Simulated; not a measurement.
# Structure of EuS

EuS in the cubic space group Fm3̄m; a = 5.655 Å. The picture shows the structure after relaxing cell and atoms with LDA.

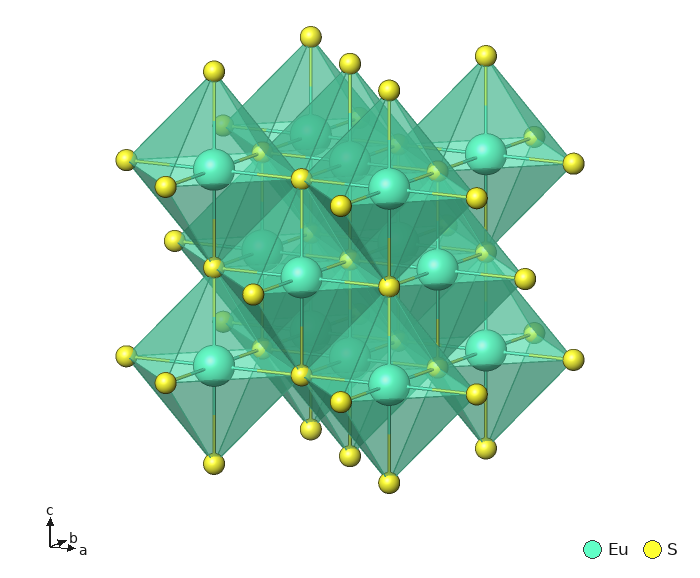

The Eu atoms sit inside the shaded polyhedra. The frame is the conventional cell. Atoms beyond the cell are drawn where they complete the neighbours of those inside.

Each Eu has six S neighbours, 2.83 Å away, at the corners of a regular octahedron. The EuS₆ octahedra share edges and corners with one another. Each S is bound to six Eu. The bonds link all atoms into one three-dimensional net.

The conventional cell holds 4 formula units in 180.8 Å³, which makes a density of 6.76 g/cm³.

Run time: 9.5 s on 4 threads of Intel Xeon at 2.60GHz (Ice Lake), shared host (cell relaxation, LDA, spin-polarised, EuS, 2 atoms, k-mesh 16×16×16, cutoff 420 eV).
